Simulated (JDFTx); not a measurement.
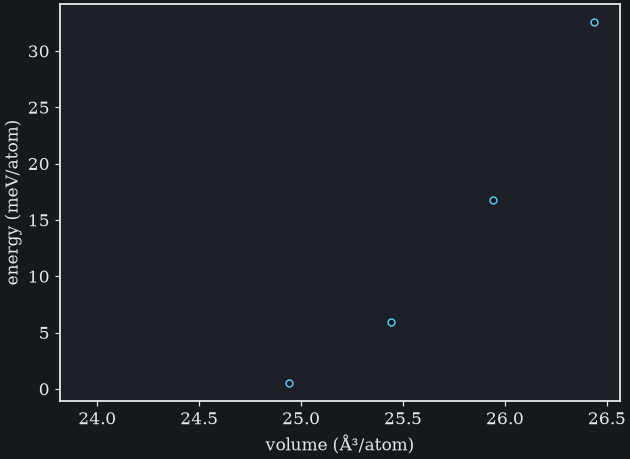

The picture above shows the energy against volume for Pa, space group I4/mmm (No. 139).

The given structure:
```
CELL_PARAMETERS angstrom
-1.96250 1.96250 1.61900
1.96250 -1.96250 1.61900
1.96250 1.96250 -1.61900
ATOMIC_POSITIONS crystal
Pa 0.00000 0.00000 0.00000
```

Computed with JDFTx 1.7.0 (patched build): plane-wave DFT, no spin polarisation; energies at scaled volumes of the given cell, shape and fractions fixed, counted from the fit's minimum, third-order Birch-Murnaghan fit. Level: PBE.

- k mesh: 11×11×11
- occupations: Fermi–Dirac
- smearing width: 0.05 eV
- potentials: PseudoDojo SR PBE 0.5 standard with own actinide files
- wave cutoff: 1143 eV
- density cutoff: 4572 eV

The points at volume 23.94 Å³/atom and 24.44 Å³/atom are left out of the plot. What values does the calculation give there?

| volume (Å³/atom) | energy (meV/atom) |
| --- | --- |
| 23.94 | 8.05 |
| 24.44 | 1.05 |

Keep in mind: spin-orbit coupling left out, heavy elements; shape and atomic fractions are frozen while scaling, which makes layered, chain and framework solids too stiff.
